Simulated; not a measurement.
# Structure of LaPd₃

LaPd₃ in the cubic space group Pm3̄m; a = 4.177 Å. This is the relaxed structure, by r²SCAN with rVV10 dispersion.

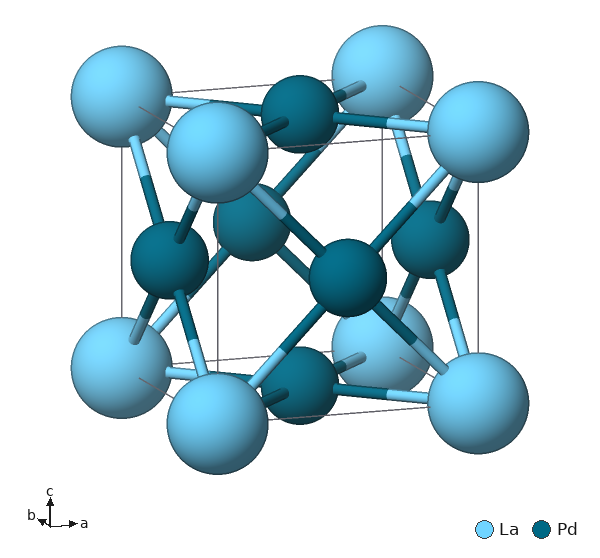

The picture shows more atoms than one cell owns: a corner is shared by eight cells, an edge by four and a face by two. That gives:

| element | place | drawn | share of each | atoms |
| --- | --- | --- | --- | --- |
| La | at a corner | 8 | 1/8 | 1 |
| Pd | on a face | 6 | 1/2 | 3 |

So the cell holds 1 La and 3 Pd, which is one formula unit of LaPd₃.

Its volume is 72.89 Å³ and the atoms in it weigh 458.17 u, so the density is 458.17 × 1.6605 / 72.89 = 10.44 g/cm³.

The relaxed cell's volume is 3.6 % smaller than the measured one.

Run time: 33 s on 4 threads of Arm Neoverse V1, shared host (cell relaxation, r2SCAN+rVV10, LaPd3, 4 atoms, k-mesh 8×8×8, cutoff 500 eV).
